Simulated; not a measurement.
**Run report: Ti, single-point calculation**

- system: Ti (interface cell, 20 atoms in the cell)
- method: DFT, PBE, plane waves, PAW, no spin polarisation

The structure derives from an entry of the Crystallography Open Database.

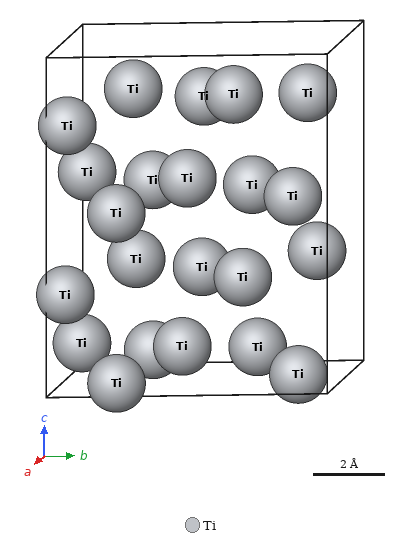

Figure 1. The structure as given in the input (spheres-only view of the cell of the calculation, seen slightly off an axis). An atom can appear more than once, as a periodic image.

Input
```yaml
crystal:
  lattice:
    - [4.6039800672, 0.0, 0.0]
    - [-2.3019900336, 7.6348372127, 0.0]
    - [0.0, 0.0, 9.8347541374]
  atoms:
    - { symbol: Ti, position: [-0.1884119191, 0.8726607271, 1.0396168793] }
    - { symbol: Ti, position: [0.1996991075, 0.648320336, 0.0629811104] }
    - { symbol: Ti, position: [0.5907587466, 0.4311594909, 0.1055898029] }
    - { symbol: Ti, position: [-0.0970555177, 0.0560879124, 0.2926724215] }
    - { symbol: Ti, position: [0.3118162564, 0.8739221031, 0.3545424927] }
    - { symbol: Ti, position: [1.1884119191, 0.6273392729, 0.5396168793] }
    - { symbol: Ti, position: [0.0001837178, 0.2505899882, 0.0393135946] }
    - { symbol: Ti, position: [0.3998282908, 0.0495197647, 0.1010237054] }
    - { symbol: Ti, position: [0.7052246956, 0.6613647802, 0.3180239473] }
    - { symbol: Ti, position: [0.0931559855, 0.4367387226, 0.2906063745] }
    - { symbol: Ti, position: [0.5029595724, 0.2555908103, 0.3569168843] }
    - { symbol: Ti, position: [0.4970404276, 0.2444091897, 0.8569168843] }
    - { symbol: Ti, position: [0.9068440145, 1.0632612774, 0.7906063745] }
    - { symbol: Ti, position: [0.2947753044, 0.8386352198, 0.8180239473] }
    - { symbol: Ti, position: [0.6001717092, 0.4504802353, 0.6010237054] }
    - { symbol: Ti, position: [0.9998162822, 0.2494100118, 0.5393135946] }
    - { symbol: Ti, position: [0.6881837436, 0.6260778969, 0.8545424927] }
    - { symbol: Ti, position: [1.0970555177, 0.4439120876, 0.7926724215] }
    - { symbol: Ti, position: [0.4092412534, 0.0688405091, 0.6055898029] }
    - { symbol: Ti, position: [0.8003008925, 0.851679664, 0.5629811104] }
basis:
  ecutwfc: 420
  ecutrho_ratio: 8
kpoints:
  mp_grid: { grid: [8, 8, 3] }
hamiltonian:
  xc: pbe
scf:
  occupations: { method: gaussian, width: 0.1 }
  lower_state_search: light
output:
  forces: true
  eigenvalues: true
  stress: true
```

Machine: 4 threads of AMD EPYC (Zen 5), 32 GiB of memory available, shared host.

Launch command:
```bash
dft run input.yaml --threads 4 --pin off --max-ram 11264MiB --backend cpu --events-out ev --progress --plain --runs-dir out
```

Output
```
Engine: dft, x86_64-unknown-linux-gnu
Pseudopotentials: kind: paw
Pseudopotential: Ti, paw, valence charge 12, recommended cutoff 420 eV (normal), Ti.paw
Functional definition: PBE
  parameter kappa = 0.804
  parameter beta = 0.06672455060314922
  exchange = pbe_x(kappa = kappa, mu = beta*pi^2/3)
  correlation = pbe_c(beta = beta)
Crystal: 20 atoms, lattice volume = 345.698 Å³
Basis set: ecut = 420 eV, 6767 PW (Γ), exchange–correlation on 90×160×192 points (8 copies of the dense FFT grid, shifted against one another)
Bands: 144, of which v1, the nominal top of the filled ones, is band 120 counted from 1 (119 counted from 0)
Symmetry: 2 space group operations
Space group: P21 (ITA 4), of the structure as read, at distance tolerance 7.0e-5 Å
k-points: 68 of 192 (time reversal used)
Non-local potential: Ti, projectors of the file, l = 0: 3, l = 1: 2, l = 2: 3, l = 3: 1
PAW form: soft (Blöchl's): semilocal exchange-correlation on the pseudo side does not see the compensation charge
PAW one-centre angular grid: Ti, 590 points (default); XC on 64 Gauss nodes
Initial density: superposition of atomic densities (neutral atoms: chi_scale 0, normalization atom), corrected by the library's trained network
Initial wavefunctions: pseudopotential atomic-orbital guess
Functional: x = pbe(κ = 0.804, μ = 0.2195149727645171), c = pbe(β = 0.06672455060314922)
SCF iter   1: F=—  HF=-49992.391231 eV  |F-HF|=—  |Δ(HF+E_count)|=         —  Δρ=9.75e-3  dr2=5.61e-1  ethr=1.77e-3  ⟨swp⟩=8.1  Hψ=41206  notcnv=0
preconditioner: auto → Kerker (q_TF=auto, 2.567 Å⁻¹)  [metal: Δε(μ)=0.007 eV  Ē_g=2.325 eV  σ=0.100 eV  W_gap=0.04  n_scr=102 (ndim 8)  ℏωp=17.9 eV  f_vac=0.000  D(μ)=18.19/eV (n_scr^D=160)]
SCF iter   2: F=—  HF=-49992.356198 eV  |F-HF|=—  |Δ(HF+E_count)|=   3.50e-2  Δρ=3.89e-3  dr2=7.17e-2  ethr=2.34e-4  ⟨swp⟩=1.4  Hψ=11365  notcnv=0  defer=28
SCF iter   3: F=—  HF=-49992.351641 eV  |F-HF|=—  |Δ(HF+E_count)|=   4.56e-3  Δρ=1.13e-3  dr2=3.98e-3  ethr=2.99e-5  ⟨swp⟩=2.0  Hψ=11447  notcnv=0  defer=28
SCF iter   4: F=—  HF=-49992.351595 eV  |F-HF|=—  |Δ(HF+E_count)|=   4.53e-5  Δρ=2.70e-4  dr2=3.29e-4  ethr=1.66e-6  ⟨swp⟩=2.0  Hψ=11966  notcnv=0  defer=28
SCF iter   5: F=—  HF=-49992.351563 eV  |F-HF|=—  |Δ(HF+E_count)|=   3.19e-5  Δρ=7.23e-5  dr2=2.18e-5  ethr=1.37e-7  ⟨swp⟩=2.0  Hψ=11915  notcnv=0  defer=28
SCF iter   6: F=—  HF=-49992.351731 eV  |F-HF|=—  |Δ(HF+E_count)|=   1.67e-4  Δρ=2.06e-5  dr2=1.78e-6  ethr=9.08e-9  ⟨swp⟩=2.0  Hψ=12280  notcnv=0  defer=125
SCF iter   7: F=—  HF=-49992.351731 eV  |F-HF|=—  |Δ(HF+E_count)|=   3.52e-8  Δρ=6.04e-6  dr2=1.93e-7  ethr=7.41e-10  ⟨swp⟩=2.0  Hψ=11829  notcnv=0  defer=132
SCF iter   8: F=-49992.351731 eV  HF=-49992.351731 eV  |F-HF|=1.28e-8  |Δ(HF+E_count)|=   6.81e-9  Δρ=1.79e-6  dr2=1.66e-8  ethr=4.17e-11  ⟨swp⟩=10.1  Hψ=32286  notcnv=0
SCF 1 converged in 8 iterations: F = -49992.351731 eV  dr2 = 1.66e-8
  greatest PAW one-centre occupation: 0.999 electrons in one spin orbital (limit 2), on the Ti atom at site 15 (counted from 0), in its partial waves of l = 0
SCF converged after 8 iterations
Free energy (F): -49992.351731 eV
Harris-Foulkes:  -49992.351731 eV  (|F-HF|=1.28e-8)
Internal energy: -49992.256042 eV  (E = F + TS)
E sigma→0 (E₀):  -49992.303886 eV
Entropy (-TS):   -0.095689 eV (-4.784 meV/atom)
Fermi energy:    13.329905 eV
--- Per-component energies (eV) ---
  E_band       = -3132.711001
  E_kinetic    = 5455.281893
  E_local      = -16424.375416  (includes V_loc(G=0)·N_el)
  E_nonlocal   = 163.616483
  E_hartree    = 6767.481100
  E_xc         = -1951.070129
  E_vxc        = -2441.114864  (∫ρ·V_xc dr)
  E_paw        = -20953.746197  (= ΣΔE_a)
  E_vpaw       = -3421.074648  (= ΣTr[D̂ρ^β])
  E_aug_tail   = -0.000133  (compensation charges beyond the density's cutoff)
  E_ewald      = -23049.443643
  E_smearing   = -0.095689  (= −TS)
  E_closure    = -0.000000  (closes the sum)
  Σ components = -49992.351731   (vs F -49992.351731, Δ=0.00e0)
--- Forces (eV/Å), atoms counted from 1 ---
  atom   1  Ti    -0.00219639    -0.00180278     0.00203751
  atom   2  Ti    -0.00087460     0.00074782     0.01167395
  atom   3  Ti    -0.00256936     0.00769910     0.00405273
  atom   4  Ti     0.00351066     0.00003992    -0.00046964
  atom   5  Ti    -0.00009279     0.00029512     0.00476473
  atom   6  Ti     0.00219639     0.00180278     0.00203751
  atom   7  Ti     0.00366322     0.00225349    -0.01229345
  atom   8  Ti    -0.00133080    -0.00398373    -0.00108393
  atom   9  Ti     0.00126538     0.00035497    -0.00598147
  atom  10  Ti     0.00417980    -0.00078168    -0.00614214
  atom  11  Ti    -0.00557271    -0.00548571     0.00344417
  atom  12  Ti     0.00557271     0.00548571     0.00344417
  atom  13  Ti    -0.00417980     0.00078168    -0.00614214
  atom  14  Ti    -0.00126538    -0.00035497    -0.00598147
  atom  15  Ti     0.00133080     0.00398373    -0.00108393
  atom  16  Ti    -0.00366322    -0.00225349    -0.01229345
  atom  17  Ti     0.00009279    -0.00029512     0.00476473
  atom  18  Ti    -0.00351066    -0.00003992    -0.00046964
  atom  19  Ti     0.00256936    -0.00769910     0.00405273
  atom  20  Ti     0.00087460    -0.00074782     0.01167395
  max |Σ_I F_I| component: 4.95e-6 eV/Å
--- Stress (GPa, compression-positive) ---
        2.025463      -0.000119       0.000000
       -0.000119       1.634297       0.000000
        0.000000       0.000000       0.042640
  P = ⅓ Tr σ = 1.2341 GPa (12.341 kbar)
--- Band table (eV; the first three rows and the last of 68) ---
  k-point 0: bands = ["-43.4518", "-43.4368", "-43.4156", "-43.4033", "-43.3253", "-43.2969", "-43.2768", "-43.2483", "-43.2196", "-43.2051", "-43.1900", "-43.1843", "-43.1805", "-43.1725", "-43.1340", "-43.1269", "-43.0756", "-43.0678", "-43.0553", "-43.0510", "-19.9016", "-19.9014", "-19.9008", "-19.8316", "-19.8032", "-19.8007", "-19.7950", "-19.7876", "-19.7869", "-19.7811", "-19.7582", "-19.7297", "-19.7258", "-19.7249", "-19.7199", "-19.7073", "-19.6998", "-19.6835", "-19.6680", "-19.6590", "-19.6483", "-19.6309", "-19.6071", "-19.5952", "-19.5775", "-19.5694", "-19.5424", "-19.5335", "-19.5258", "-19.5218", "-19.5203", "-19.5143", "-19.5102", "-19.4812", "-19.4481", "-19.4440", "-19.4234", "-19.4027", "-19.3814", "-19.3580", "-19.3537", "-19.3479", "-19.3403", "-19.3177", "-19.3135", "-19.2994", "-19.2813", "-19.2758", "-19.2495", "-19.2431", "-19.2345", "-19.2277", "-19.2158", "-19.2006", "-19.1888", "-19.1831", "-19.1634", "-19.1448", "-19.1200", "-19.1072", "7.2776", "8.9454", "8.9729", "9.9217", "9.9381", "10.7113", "10.7135", "10.8522", "10.9887", "10.9978", "11.2601", "11.4123", "11.4406", "11.5055", "11.5343", "11.6396", "11.8922", "11.9307", "11.9887", "12.0029", "12.0453", "12.1075", "12.1726", "12.1740", "12.2080", "12.2664", "12.2724", "12.2808", "12.2836", "12.3135", "12.3879", "12.3902", "12.4228", "12.6455", "12.6489", "12.6717", "12.9309", "13.0860", "13.3896", "13.4228", "13.4842", "13.5647", "13.6383", "13.6724", "13.7033", "13.7095", "13.7827", "13.8507", "13.8583", "13.9998", "14.0495", "14.0806", "14.1019", "14.1488", "14.1996", "14.2328", "14.3004", "14.4054", "14.4314", "14.4598", "14.4611", "14.5123", "14.5722", "14.6507"]
  k-point 1: bands = ["-43.4488", "-43.4416", "-43.4114", "-43.4056", "-43.3207", "-43.3082", "-43.2657", "-43.2532", "-43.2161", "-43.2091", "-43.1881", "-43.1832", "-43.1807", "-43.1752", "-43.1315", "-43.1281", "-43.0744", "-43.0708", "-43.0535", "-43.0515", "-19.8917", "-19.8897", "-19.8767", "-19.8576", "-19.8450", "-19.8324", "-19.7877", "-19.7739", "-19.7708", "-19.7548", "-19.7500", "-19.7412", "-19.7407", "-19.7292", "-19.7282", "-19.7122", "-19.6913", "-19.6802", "-19.6634", "-19.6529", "-19.6211", "-19.6100", "-19.5992", "-19.5966", "-19.5691", "-19.5681", "-19.5652", "-19.5630", "-19.5478", "-19.5475", "-19.5373", "-19.4990", "-19.4881", "-19.4706", "-19.4585", "-19.4536", "-19.4321", "-19.4271", "-19.3589", "-19.3482", "-19.3473", "-19.3420", "-19.3333", "-19.3030", "-19.3013", "-19.2800", "-19.2772", "-19.2763", "-19.2732", "-19.2497", "-19.2275", "-19.2216", "-19.2191", "-19.2112", "-19.1844", "-19.1765", "-19.1567", "-19.1480", "-19.1285", "-19.1225", "7.4853", "8.0785", "9.9210", "10.0297", "10.0411", "10.3371", "10.3466", "10.6341", "11.3666", "11.4180", "11.4289", "11.5227", "11.5263", "11.5813", "11.6368", "11.6500", "11.7390", "11.7416", "11.7817", "11.7868", "11.9819", "11.9848", "12.0157", "12.0685", "12.1346", "12.1699", "12.2396", "12.2469", "12.3322", "12.3444", "12.3592", "12.3600", "12.7548", "12.7872", "12.7936", "12.8655", "12.9348", "13.0178", "13.2165", "13.2366", "13.4490", "13.5557", "13.6229", "13.7060", "13.7256", "13.7755", "13.8453", "13.8800", "13.9410", "13.9774", "14.0909", "14.1424", "14.1986", "14.2177", "14.2429", "14.2628", "14.2958", "14.3066", "14.3790", "14.4860", "14.5094", "14.5569", "14.6215", "14.6489"]
  k-point 2: bands = ["-43.4514", "-43.4368", "-43.4156", "-43.4033", "-43.3255", "-43.2980", "-43.2766", "-43.2490", "-43.2184", "-43.2047", "-43.1908", "-43.1847", "-43.1794", "-43.1727", "-43.1339", "-43.1264", "-43.0762", "-43.0676", "-43.0554", "-43.0510", "-19.9296", "-19.8985", "-19.8680", "-19.8418", "-19.8182", "-19.8116", "-19.7963", "-19.7774", "-19.7755", "-19.7690", "-19.7587", "-19.7490", "-19.7341", "-19.7298", "-19.7121", "-19.7038", "-19.6957", "-19.6698", "-19.6655", "-19.6529", "-19.6464", "-19.6238", "-19.6015", "-19.5897", "-19.5894", "-19.5639", "-19.5603", "-19.5433", "-19.5311", "-19.5290", "-19.5213", "-19.5170", "-19.4811", "-19.4752", "-19.4512", "-19.4504", "-19.4297", "-19.4067", "-19.3813", "-19.3637", "-19.3499", "-19.3477", "-19.3326", "-19.3174", "-19.3112", "-19.2982", "-19.2775", "-19.2718", "-19.2515", "-19.2457", "-19.2375", "-19.2239", "-19.2157", "-19.2025", "-19.1885", "-19.1804", "-19.1651", "-19.1457", "-19.1252", "-19.1085", "7.3263", "8.9875", "9.0141", "9.4051", "10.4479", "10.5252", "10.5338", "10.9046", "11.0863", "11.1152", "11.1193", "11.3696", "11.4585", "11.5906", "11.6092", "11.6878", "11.8739", "11.8906", "11.8958", "11.9319", "11.9872", "12.0565", "12.1869", "12.1971", "12.2075", "12.2687", "12.2693", "12.2840", "12.3302", "12.3950", "12.4304", "12.4517", "12.4838", "12.6418", "12.6694", "12.6918", "12.8186", "13.1463", "13.1786", "13.4151", "13.5742", "13.6181", "13.6747", "13.6857", "13.6902", "13.7641", "13.8075", "13.8638", "13.9124", "13.9980", "14.0148", "14.0537", "14.0987", "14.1073", "14.1909", "14.2210", "14.3498", "14.3892", "14.4508", "14.4740", "14.4981", "14.5172", "14.5489", "14.6403"]
  k-point 67: bands = ["-43.4360", "-43.4359", "-43.4065", "-43.4065", "-43.2739", "-43.2688", "-43.2609", "-43.2556", "-43.2154", "-43.2126", "-43.2021", "-43.2004", "-43.1871", "-43.1857", "-43.1387", "-43.1384", "-43.0793", "-43.0770", "-43.0708", "-43.0684", "-19.9146", "-19.9143", "-19.8885", "-19.8861", "-19.8570", "-19.8543", "-19.8395", "-19.8383", "-19.7986", "-19.7950", "-19.7869", "-19.7826", "-19.7608", "-19.7569", "-19.7213", "-19.7209", "-19.7108", "-19.7106", "-19.6748", "-19.6733", "-19.6010", "-19.5974", "-19.5777", "-19.5699", "-19.5522", "-19.5416", "-19.5281", "-19.5140", "-19.4871", "-19.4793", "-19.4684", "-19.4658", "-19.4230", "-19.4228", "-19.4155", "-19.4149", "-19.3935", "-19.3906", "-19.3651", "-19.3609", "-19.3473", "-19.3473", "-19.3117", "-19.3103", "-19.2959", "-19.2951", "-19.2709", "-19.2682", "-19.2623", "-19.2588", "-19.2532", "-19.2527", "-19.2464", "-19.2405", "-19.1825", "-19.1822", "-19.1696", "-19.1675", "-19.1468", "-19.1467", "9.4870", "9.4974", "9.9291", "9.9380", "10.4522", "10.4585", "10.5929", "10.5976", "10.9175", "10.9185", "10.9774", "10.9791", "11.1741", "11.1762", "11.2364", "11.2423", "11.3332", "11.3350", "11.7302", "11.7463", "12.3133", "12.3205", "12.4886", "12.5071", "12.5816", "12.5836", "12.6617", "12.6901", "12.8072", "12.8309", "12.8489", "12.8516", "12.9176", "12.9321", "13.0550", "13.0557", "13.1530", "13.1597", "13.2434", "13.2703", "13.3247", "13.3511", "13.3902", "13.4124", "13.4616", "13.4684", "13.5397", "13.5645", "13.6745", "13.6856", "13.8172", "13.8426", "13.9211", "13.9363", "13.9932", "14.0162", "14.0502", "14.0802", "14.2953", "14.3145", "14.4877", "14.5185", "14.7181", "14.7396"]
```

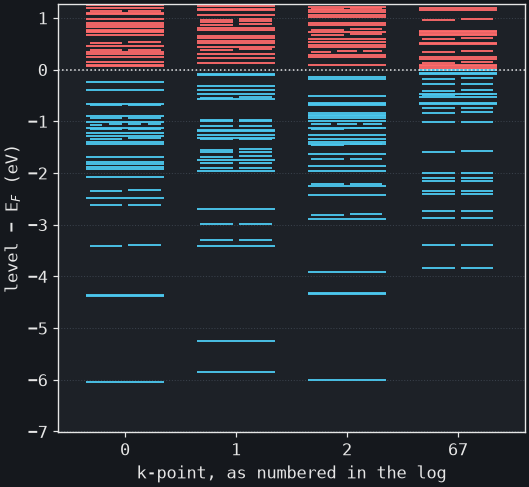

Figure 2. Kohn–Sham levels near the Fermi level (dotted) at the few k-points that the log prints; levels within 0.02 eV of each other stand side by side. The system is metallic on the full mesh.

Key numbers

- outcome: converged
- electrons treated: 240
- free energy: −49992.3517 eV
- Fermi energy: 13.330 eV
- gap on the k-point mesh: none (metallic)
- largest force (length of the vector): 0.013 eV/Å
- wall time: 36 s (CPU time 2.4 min)
- peak memory: 3.1 GiB

Notes

Settings chosen away from the usual ones: basis.ecutrho_ratio set to 8; scf.lower_state_search set to light.
